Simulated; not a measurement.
# O_i in SiO₂: formation energy and charge states

An O interstitial, placed in a void with 8 neighbours (O_i) in SiO₂ (P3₁21), in a supercell of 72 atoms. The energies are PBEsol results of an electronic-structure code, at geometries from r²SCAN. Formation energies are given under Si-rich conditions. The solid line is the lowest formation energy, dotted lines continue each charge state, and the slope is the charge.

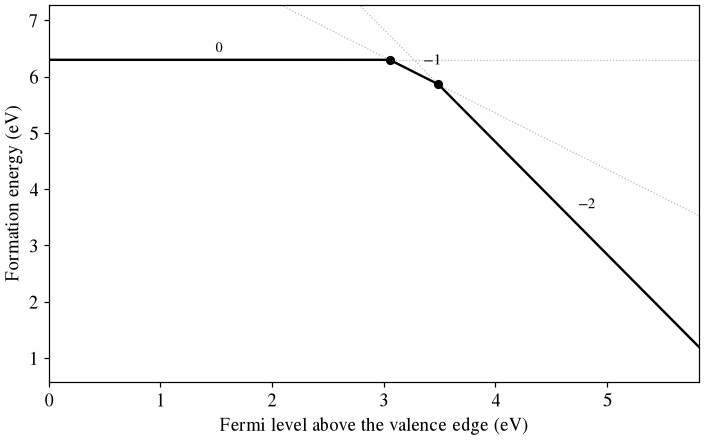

As the Fermi level rises through the gap, the lowest state goes 0 → −1 → −2. The transition levels are ε(0/−1) = 3.05 eV and ε(−1/−2) = 3.49 eV above the valence edge.

Charge states from +1 to −2 were run. Only this site was run; in some charge states another one may be lower. The corrections for finite cell size reach 1.26 eV. The gap of 5.83 eV is that of PBEsol, which is as a rule too small; with a hybrid functional levels can move by an eV or more too. Each limit is set by that element alone; where another compound of these elements is stable, the true range is narrower.

Unless a measurement is named, the values are calculated.

Measured cost of this study's runs, whether or not they are used above, all on 8 threads of Arm Neoverse V2, shared host:

| run | level | formula | atoms | charge | k-mesh | cutoff | wall time |
| --- | --- | --- | --- | --- | --- | --- | --- |
| SCF | PBEsol | Si24O49 | 73 | -2 | 1×1×1 | 420 eV | 14 s |
| SCF and fields at the nuclei | PBEsol, spin-polarised | Si24O49 | 73 | -2 | 1×1×1 | 420 eV | 34 s |
| SCF and fields at the nuclei | PBEsol, spin-polarised | Si24O49 | 73 | -1 | 1×1×1 | 420 eV | 32 s |
| SCF | PBEsol | Si24O49 | 73 | 0 | 1×1×1 | 420 eV | 14 s |
| SCF and fields at the nuclei | PBEsol, spin-polarised | Si24O49 | 73 | 0 | 1×1×1 | 420 eV | 32 s |
| SCF and fields at the nuclei | PBEsol, spin-polarised | Si24O49 | 73 | +1 | 1×1×1 | 420 eV | 48 s |
| SCF | PBEsol | SiO2 | 18 | 0 | 2×2×1 | 420 eV | 2.4 s |
| SCF and bands | PBEsol | SiO2 | 9 | 0 | 7×7×5 | 420 eV | 8.2 s |
| place-levels (post-processing) | PBEsol | Si24O49 | 73 | 0 | – | – | 0.33 s |

Each time is that of one step. Some steps read the files of earlier runs, which need not all be listed here.
